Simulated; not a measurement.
**Cost against accuracy in the optics of CdF2 (model structure)**

How far do the settings move the optical read-outs of CdF2 (model structure)? The cell was made here by substitution or stacking, whether or not such a phase is known.

Main program and level: unnamed code; DFT, PBE, plane-wave PAW, default files, scalar-relativistic, independent-particle optical response without local fields.

### 1. The structure

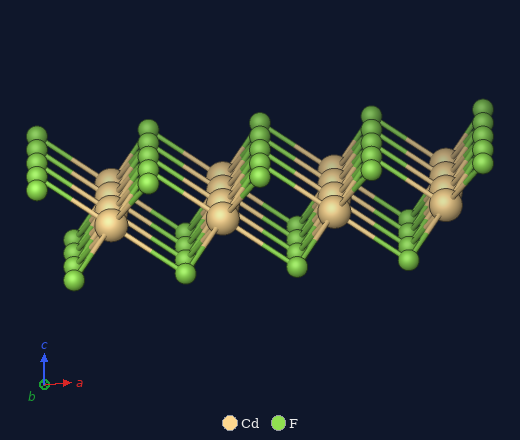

The cell as given, nearly edge on (cadmium orange, fluorine green). 4×4×1 cells are drawn. Bonds to atoms that aren't drawn are left out. Some periodic images of atoms are drawn too.

The cell holds 3 atoms: 1 Cd and 2 F. Cell: a = 2.954 Å, b = 2.954 Å, c = 28.265 Å, α = 90.0°, β = 90.0°, γ = 60.0°. All Cl replaced by F in a single layer of CdCl2. Vacuum lies along c. The height across the vacuum is the one that the program set for its solve, not the one typed.

### 2. Relaxation

The structure was built or cut out here, so it is relaxed before any spectrum is computed.

This step: DFT, PBE, plane-wave PAW, default files, scalar-relativistic, relaxation.

Input file input.yaml:

```yaml
crystal:
  lattice:
    - [2.95387931, 0.0, 0.0]
    - [1.47693966, 2.55813452, 0.0]
    - [0.0, 0.0, 18.91]
  atoms:
    - { symbol: Cd, position: [0.66666667, 0.66666667, 0.5] }
    - { symbol: F, position: [0.0, 0.0, 0.55903418] }
    - { symbol: F, position: [0.33333333, 0.33333333, 0.44096582] }
  periodic: [true, true, false]
kpoints:
  mp_grid: { grid: [10, 10, 1] }
scf:
  occupations: { method: fermi_dirac, width: 0.05 }
hamiltonian:
  xc: pbe
  pseudopotentials: { kind: paw }
output:
  forces: true
  stress: true
relax:
  f_tol: 0.02
  max_steps: 50
  cell: {}
```

On the command line:

```console
$ dft run input.yaml --threads 4 --pin off --max-ram 8192MiB --backend cpu --events-out ev --progress --plain --runs-dir out
```

Numbers of over 12 decimals in the logs are rounded to 6 here.

The log of the run:

```text
[...]
F+E_penalty+E_count = -9871.95635408 eV   max|allowed force component| = 8.326e-5 eV/Å   (the final SCF, on the basis selected at the relaxed cell)
  cell:  # Å, volume = 309.0449 Å³
    - [3.553189, -3.472441903360472e-9, 0]
    - [1.776595, 3.077152, 0]
    - [0, 0, 28.265345]
  atoms:
    - { symbol: Cd, position: [0.666667, 0.666667, 0.334509] }
    - { symbol: F, position: [-2.4117065584867495e-18, 6.462148247273635e-19, 0.369686] }
    - { symbol: F, position: [0.333333, 0.333333, 0.299331] }
[key lines of the parts left out:]
SCF converged after 5 iterations
Free energy (F): -9871.956354 eV
Fermi energy:    -6.777886 eV
P = ½ c Tr σ = -0.0000 N/m
```

Run time: 18 s. Hardware: 4 threads of Intel Xeon Platinum 8375C at 2.90GHz (Ice Lake), shared host; peak memory 0.63 GiB.

With the open boundary the program solves in a cell lengthened to 28.3 Å along the normal; volumes below are of that cell.

The steps of the relaxation:

```tsv
step	energy less that of the first step (eV)	largest force component (eV/Å)	volume (Å³)
1	0.0000	3.7874	213.58
2	-1.4065	0.9998	234.90
3	-1.7834	0.2459	257.24
4	-1.8360	0.0343	273.68
5	-1.8389	0.0204	271.29
6	-1.8389	0.0073	271.38
7*	-2.0722	0.0163	271.38
8	-2.1659	0.0064	285.99
9	-2.1902	0.0169	306.26
10	-2.1932	0.0024	304.33
11*	-2.2355	0.0049	304.33
12	-2.2358	0.0085	307.50
13	-2.2353	0.0072	308.77
14*	-2.2379	0.0076	308.77
15	-2.2377	0.0001	309.04
16*	-2.2379	0.0001	309.04
```

Relaxation steps marked * repeat the geometry before them on a plane-wave basis chosen anew for their cell, so energy and pressure can jump there.

The run keeps the 12 symmetry operations that it works with, so distortions that break them were not tested.

```tsv
cell as run	before	after	change
a (Å)	2.954	3.553	+20.3 %
b (Å)	2.954	3.553	+20.3 %
```

The atoms that moved most (Å, along periodic axes as changes of fractional coordinates times the final cell, across vacuum about the mean position):

```tsv
atom	dx	dy	dz	length
F2	0.000	0.000	-0.122	0.122
F3	0.000	0.000	0.122	0.122
```

The relaxed structure:

```cif
data_structure
_symmetry_space_group_name_H-M 'P 1'
_symmetry_Int_Tables_number 1
_cell_length_a 3.5532
_cell_length_b 3.5532
_cell_length_c 28.2653
_cell_angle_alpha 90.000
_cell_angle_beta 90.000
_cell_angle_gamma 60.000
_cell_volume 309.04
loop_
_atom_site_label
_atom_site_type_symbol
_atom_site_fract_x
_atom_site_fract_y
_atom_site_fract_z
_atom_site_occupancy
Cd1 Cd 0.66667 0.66667 0.33451 1
F2 F 0.00000 0.00000 0.36969 1
F3 F 0.33333 0.33333 0.29933 1
```

The relaxation ends with a largest force component of 8.3e-5 eV/Å.

### 3. Spectrum

The spectrum is a sum over vertical transitions between filled and empty bands at the fixed density, so many empty bands are needed.

This step: DFT, PBE, plane-wave PAW, default files, scalar-relativistic, independent-particle optical response without local fields.

Input file input.yaml:

```yaml
crystal:
  lattice:
    - [3.5531894149, -3.5e-09, 0.0]
    - [1.7765947104, 3.077152296, 0.0]
    - [0.0, 0.0, 16.99]
  atoms:
    - { symbol: Cd, position: [0.6666666667, 0.6666666667, 0.5] }
    - { symbol: F, position: [0.0, 0.0, 0.5585224801] }
    - { symbol: F, position: [0.3333333333, 0.3333333333, 0.4414775199] }
kpoints:
  mp_grid: { grid: [9, 9, 1] }
scf:
  occupations: { method: fixed }
hamiltonian:
  xc: pbe
  pseudopotentials: { kind: paw }
output:
  optics:
    e_range: [0, 15]
    de: 0.05
    sigma: 0.15
    nscf_kmesh: { grid: [15, 15, 1] }
    bands: { spectra_wanted_up_to: 15 }
```

The log of the run:

```text
[...]
Crystal: 3 atoms, lattice volume = 185.764 Å³
Basis set: ecut = 420 eV, 3591 PW (Γ)
Bands: 21, of which v1, the nominal top of the filled ones, is band 17 counted from 1 (16 counted from 0)
[...]
k-points: 12 of 81
[...]
SCF 1 converged in 9 iterations: F = -9871.956495 eV  dr2 = 4.45e-13
[...]
SCF converged after 9 iterations
Free energy (F): -9871.956495 eV
[...]
Fermi energy:    -5.602698 eV
[...]
(head of the table of spectra)
# eps_inf(xx yy zz) = 1.458120 1.458120 1.367494
# eps_inf_bands = all
# eps_inf_summed_bands(xx yy zz) = 1.370236 1.370236 1.282307
# eps_inf_completed(xx yy zz) = 1.458120 1.458120 1.367494
# k_sum = mesh_cells
# eps2_relative_error = 0.0006
# eps_inf_relative_error = 0.0052
# f_sum_n_eff(xx yy zz) = 7.170508 7.170508 7.155867 of n_electrons = 34.000000
# f_sum_n_eff_momentum_only(xx yy zz) = 5.290628 5.290628 5.201180
# n_bands = 43
# n_bands_set_by = photon_energy
# valid_up_to_ev = 20.553779
# evaluated_top_ev = 123.650000
# all_electron_strengths = true
# band_completion = completed
# lanczos_steps = 9
# wanted_up_to_ev = 15.000000
# change_inside_cells = 0.0008 (estimated)
```

It took 12 s on 4 threads; peak memory 0.96 GiB; 46 s of CPU time.

Read-outs, printed or worked out from the files:

| Property | Result |
| --- | --- |
| static polarisability along x | 0.6194 Å |
| onset (0.5 % absorbance, or the direct gap if higher) | 4.853 eV |
| strongest absorbance peak | 9.483 eV |
| peak absorbance | 7.472 % |
| least direct gap on the mesh | 3.871 eV |
| bands summed | 43 |
| spectra valid up to | 20.55 eV |
| program's estimate of the k-sum error in Im epsilon | 0.06 % |
| electrons in the f-sum | 7.171 |

The absorbance of the free sheet, E ∥ x or y has structure finer than the step of the table below, so its rows give means over 1 eV, whole bins alone (the curve runs from 0 to 15 eV). Peaks (eV: height): 9.5: 7.45, 12.2: 4.77, 13.7: 4.15.

The absorbance of the free sheet, E ∥ x or y by photon energy; means over each step:

```tsv
photon energy (eV)	absorbance of the free sheet, E ∥ x or y (%)
3	0
4	0.0722
5	1.49
6	2.23
7	2.12
8	2.65
9	4.48
10	3.41
11	2.20
12	4.04
13	3.28
14	3.70
```

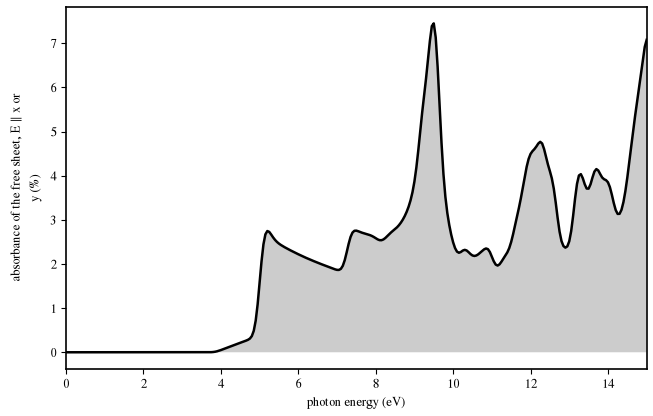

Absorbance of the free sheet, E ∥ x or y, plotted against photon energy.

### 4. Sum at the mesh points, 15×15×1

How good is the plain sum over mesh points?

input.yaml, as its differences from that of step 3:

```diff
@@ -22,2 +22,3 @@
     nscf_kmesh: { grid: [15, 15, 1] }
+    kdotp_interpolation: "off"
     bands: { spectra_wanted_up_to: 15 }
```

The log of the run:

```text
[...]
Crystal: 3 atoms, lattice volume = 185.764 Å³
Basis set: ecut = 420 eV, 3591 PW (Γ)
Bands: 21, of which v1, the nominal top of the filled ones, is band 17 counted from 1 (16 counted from 0)
[...]
k-points: 12 of 81
[...]
SCF 1 converged in 9 iterations: F = -9871.956495 eV  dr2 = 4.45e-13
[...]
SCF converged after 9 iterations
Free energy (F): -9871.956495 eV
[...]
Fermi energy:    -5.602698 eV
[...]
(head of the table of spectra)
# eps_inf(xx yy zz) = 1.458246 1.458246 1.367608
# eps_inf_bands = all
# eps_inf_summed_bands(xx yy zz) = 1.370362 1.370362 1.282422
# eps_inf_completed(xx yy zz) = 1.458246 1.458246 1.367608
# k_sum = mesh_points (output.optics.kdotp_interpolation: off)
# eps_inf_relative_error = 0.0011
# f_sum_n_eff(xx yy zz) = 7.184394 7.184394 7.167862 of n_electrons = 34.000000
# f_sum_n_eff_momentum_only(xx yy zz) = 5.301749 5.301749 5.206944
# n_bands = 43
# n_bands_set_by = photon_energy
# valid_up_to_ev = 20.670923
# evaluated_top_ev = 123.200000
# all_electron_strengths = true
# band_completion = completed
# lanczos_steps = 9
# wanted_up_to_ev = 15.000000
```

Run time: 5.8 s. Hardware: 4 threads; peak memory 0.61 GiB; 20 s of CPU time.

Numbers from this step:

| Item | Value |
| --- | --- |
| static polarisability along x | 0.6196 Å |
| spectra valid up to | 20.67 eV |
| electrons in the f-sum | 7.184 |

The sum runs over mesh points 0.14 Å⁻¹ apart with no interpolation, so peaks are partly noise of the mesh and static values carry its error.

The absorbance of the free sheet has structure finer than the step of the table below, so its rows give means over 1 eV, whole bins alone (the curve runs from 0 to 15 eV). Peaks (eV: height): base run 9.5: 7.45, 12.2: 4.77, 13.7: 4.15; sum at the mesh points, 15×15×1 5.5: 2.97, 6.0: 2.94, 6.6: 3.06, 7.3: 3.42, 9.4: 7.87, 12.3: 5.05, 14.1: 4.23.

The runs together. Table of absorbance of the free sheet by photon energy; means over each step:

```tsv
photon energy (eV)	base run (%)	sum at the mesh points, 15×15×1 (%)
3	0	0
4	0.0722	0.0772
5	1.49	1.50
6	2.23	2.11
7	2.12	2.29
8	2.65	2.55
9	4.48	4.53
10	3.41	3.39
11	2.20	2.18
12	4.04	4.06
13	3.28	3.27
14	3.70	3.63
```

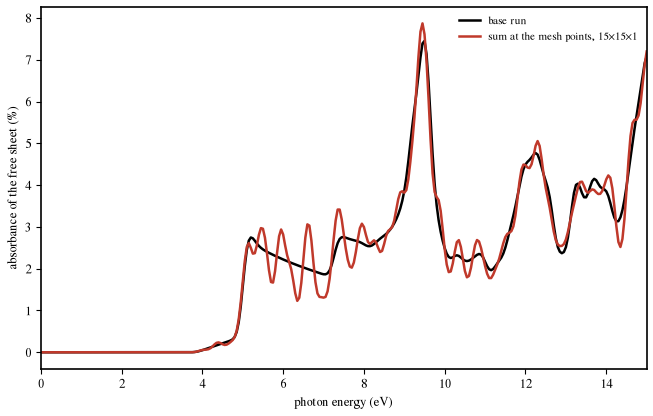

Absorbance of the free sheet against photon energy.

The static polarisability hardly moves (0.6194 to 0.6196 Å) and the least direct gap stays at 3.87 eV, in 47 % of the base run's time.

### 5. Biaxial strain, x +4.0 %, y +4.0 %

How does the response follow a deformation of the cell?

input.yaml, as its differences from that of step 4:

```diff
@@ -2,4 +2,4 @@
   lattice:
-    - [3.5531894149, -3.5e-09, 0.0]
-    - [1.7765947104, 3.077152296, 0.0]
+    - [3.6953169914, -3.6e-09, 0.0]
+    - [1.8476584989, 3.2002383878, 0.0]
     - [0.0, 0.0, 16.99]
@@ -10,3 +10,3 @@
 kpoints:
-  mp_grid: { grid: [9, 9, 1] }
+  mp_grid: { grid: [8, 8, 1] }
 scf:
@@ -22,3 +22,2 @@
     nscf_kmesh: { grid: [15, 15, 1] }
-    kdotp_interpolation: "off"
     bands: { spectra_wanted_up_to: 15 }
```

The log of the run:

```text
[...]
Crystal: 3 atoms, lattice volume = 200.922 Å³
Basis set: ecut = 420 eV, 3921 PW (Γ)
Bands: 21, of which v1, the nominal top of the filled ones, is band 17 counted from 1 (16 counted from 0)
[...]
k-points: 10 of 64
[...]
SCF 1 converged in 9 iterations: F = -9871.856657 eV  dr2 = 3.04e-12
[...]
SCF converged after 9 iterations
Free energy (F): -9871.856657 eV
[...]
Fermi energy:    -5.906741 eV
[...]
(head of the table of spectra)
# eps_inf(xx yy zz) = 1.471316 1.471316 1.362899
# eps_inf_bands = all
# eps_inf_summed_bands(xx yy zz) = 1.388366 1.388366 1.282090
# eps_inf_completed(xx yy zz) = 1.471316 1.471316 1.362899
# k_sum = mesh_cells
# eps2_relative_error = 0.0007
# eps_inf_relative_error = 0.0045
# f_sum_n_eff(xx yy zz) = 7.025336 7.025336 6.982706 of n_electrons = 34.000000
# f_sum_n_eff_momentum_only(xx yy zz) = 5.234967 5.234967 5.113072
# n_bands = 44
# n_bands_set_by = photon_energy
# valid_up_to_ev = 20.220496
# evaluated_top_ev = 122.900000
# all_electron_strengths = true
# band_completion = completed
# lanczos_steps = 10
# wanted_up_to_ev = 15.000000
# change_inside_cells = 0.0008 (estimated)
```

It took 11 s on 4 threads; peak memory 0.99 GiB; 39 s of CPU time.

This step gave:

```
static polarisability along x                         : 0.6372 Å
onset (0.5 % absorbance, or the direct gap if higher) : 4.317 eV
strongest absorbance peak                             : 14.20 eV
peak absorbance                                       : 7.612 %
least direct gap on the mesh                          : 3.680 eV
bands summed                                          : 44
spectra valid up to                                   : 20.22 eV
program's estimate of the k-sum error in Im epsilon   : 0.07 %
electrons in the f-sum                                : 7.025
```

The atoms keep their fractional positions in the strained cell; they aren't relaxed.

The absorbance of the free sheet has structure finer than the step of the table below, so its rows give means over 0.5 eV, whole bins alone (the curve runs from 0 to 15 eV). Peaks (eV: height): base run 9.50: 7.45, 12.25: 4.77, 13.70: 4.15; biaxial strain, x +4.0 %, y +4.0 % 8.25: 5.33, 9.20: 5.07, 11.55: 4.68, 14.20: 7.61.

The runs together. Table of absorbance of the free sheet by photon energy; means over each step:

```tsv
photon energy (eV)	base run (%)	biaxial strain, x +4.0 %, y +4.0 % (%)
3.0	0	0
3.5	2.5e-4	0.00858
4.0	0.0564	0.177
4.5	0.217	1.70
5.0	1.57	2.44
5.5	2.49	2.19
6.0	2.22	2.02
6.5	2.03	1.88
7.0	1.94	1.89
7.5	2.66	2.98
8.0	2.60	4.13
8.5	2.81	3.86
9.0	4.11	3.11
9.5	6.36	3.12
10.0	2.71	2.40
10.5	2.25	2.03
11.0	2.16	2.17
11.5	2.61	4.18
12.0	4.35	3.14
12.5	4.00	2.89
13.0	2.87	3.00
13.5	3.93	3.46
14.0	3.72	5.18
14.5	4.11	5.12
```

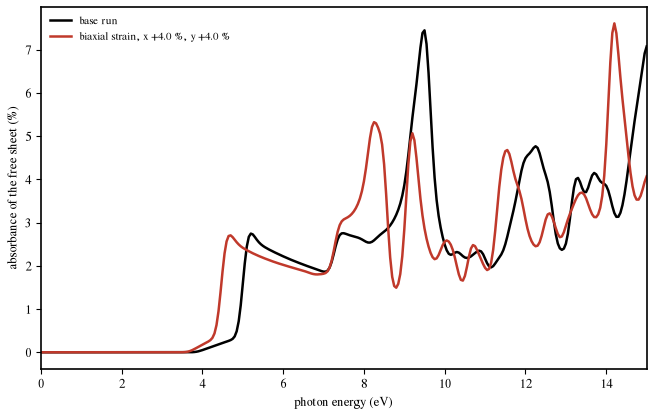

Absorbance of the free sheet, plotted against photon energy.

The static polarisability goes from 0.619 to 0.637 Å, the least direct gap goes from 3.87 to 3.68 eV and the onset goes from 4.85 to 4.32 eV, at about the same cost.

### 6. Another setting tried

In this try the input is made faulty on purpose, to show what that does.

Input file input.yaml:

```yaml
crystal:
  lattice:
    - [3.5531894149, -3.5e-09, 0.0]
    - [1.7765947104, 3.077152296, 0.0]
    - [0.0, 0.0, 16.99]
  atoms:
    - { symbol: Cd, position: [0.6666666667, 0.6666666667, 0.5] }
    - { symbol: F, position: [0.0, 0.0, 0.5585224801] }
    - { symbol: F, position: [0.3333333333, 0.3333333333, 0.4414775199] }
kpoints:
  mp_grid: { grid: [9, 9, 1] }
scf:
  occupations: { method: fixed }
  max_iter: 60
hamiltonian:
  xc: pbe
  pseudopotentials: { kind: paw }
output:
  optics:
    e_range: [0, 15]
    de: 0.05
    sigma: 0.15
    nscf_kmesh: { grid: [1, 1, 1] }
    bands: { spectra_wanted_up_to: 15 }
    kdotp_interpolation: "off"
```

The log of the run:

```text
[...]
Crystal: 3 atoms, lattice volume = 185.764 Å³
Basis set: ecut = 420 eV, 3591 PW (Γ)
Bands: 21, of which v1, the nominal top of the filled ones, is band 17 counted from 1 (16 counted from 0)
Symmetry: 12 space group operations
[...]
k-points: 12 of 81
[...]
SCF iter   1: F=—  HF=-9871.957514 eV  |F-HF|=—  |Δ(HF+E_count)|=         —  Δρ=6.27e-4  dr2=3.86e-3  ethr=1.77e-3  ⟨swp⟩=5.2  Hψ=1098  notcnv=0  defer=18
[...]
SCF iter   9: F=-9871.956495 eV  HF=-9871.956495 eV  |F-HF|=7.28e-12  |Δ(HF+E_count)|=  4.00e-11  Δρ=2.01e-8  dr2=4.45e-13  ethr=1.00e-12  ⟨swp⟩=8.2  Hψ=1044  notcnv=0
SCF 1 converged in 9 iterations: F = -9871.956495 eV  dr2 = 4.45e-13
[...]
NSCF: frozen V_eff on 1 k-points
WARN: output.optics: on 3 of the rows wanted, those up to 15.000 eV, the energy-loss function is not bounded in the bands left out, and is left empty along some axis. In full: what the bands over the 43 summed would add to eps1, eps2 and the energy-loss function is held between a lower and an upper bound (12 Lanczos steps). eps1, eps2 and their loss function (loss_summed_bands) are given on every row as the summed ba [...]
SCF converged after 9 iterations
Free energy (F): -9871.956495 eV
[...]
Internal energy: -9871.956495 eV  (E = F + TS)
E sigma→0 (E₀):  -9871.956495 eV
Fermi energy:    -5.602698 eV
[...]
--- Band table (eV; the first three rows and the last of 12) ---
  k-point 0: bands = [... 13 lower, -6.7521, -6.4038, -5.6027, -5.6027, -1.7320, 1.6657, 3.0146, 3.7818]
  k-point 1: bands = [... 13 lower, -6.7232, -6.3534, -5.7620, -5.6283, -1.3930, 1.9016, 3.1999, 3.9959]
  k-point 2: bands = [... 13 lower, -6.8889, -6.2771, -6.0550, -5.6586, -0.5233, 2.5359, 3.7474, 4.6148]
  k-point 11: bands = [... 13 lower, -7.3339, -7.0559, -5.8585, -5.8585, 2.1932, 5.2799, 5.4931, 5.4931]
```

It took 2.1 s on 4 threads; peak memory 0.46 GiB.

The run finished. A setting was moved off its sound value on purpose, so it serves as a test and not as the result.

The fault put into the input: one k-point with the interpolation off (output.optics.kdotp_interpolation = "off" and output.optics.nscf_kmesh.grid = [1, 1, 1]).

The cure is to go back to the base run's input.

The static polarisability goes from 0.619 to 1.50 Å and the least direct gap stays at 3.87 eV, in 16 % of the base run's time.

The absorbance of the free sheet has structure finer than the step of the table below, so its rows give means over 1 eV, whole bins alone (the curve runs from 0 to 15 eV). Peaks (eV: height): sound run 9.5: 7.45, 12.2: 4.77, 13.7: 4.15; this run 5.0: 42.5, 7.2: 24.9, 9.4: 8.52, 11.3: 5.70, 14.9: 43.9.

The runs together. Table of absorbance of the free sheet by photon energy; means over each step:

```tsv
photon energy (eV)	sound run (%)	this run (%)
3	0	0
4	0.0722	0
5	1.49	13.9
6	2.23	1.1e-4
7	2.12	7.17
8	2.65	0.148
9	4.48	1.99
10	3.41	0.547
11	2.20	1.60
12	4.04	1.61
13	3.28	0.398
14	3.70	0.896
```

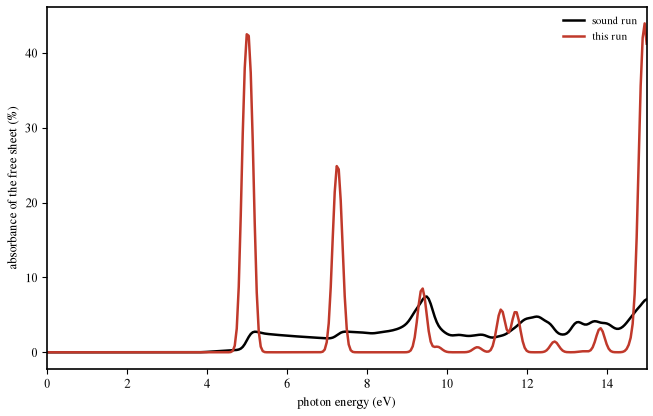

Absorbance of the free sheet, plotted against photon energy.

(Continued in part 2 of 2.)

[Logs are printed without paths, hosts, clocks, repeated set-up lines and the standing remarks that a program may print on its own settings, such as how far it seeks lower states.]

[Hosts, paths, dates, database ids (printed as entryN), source tags and the programs' standing remarks are cut or masked in the printed files.]
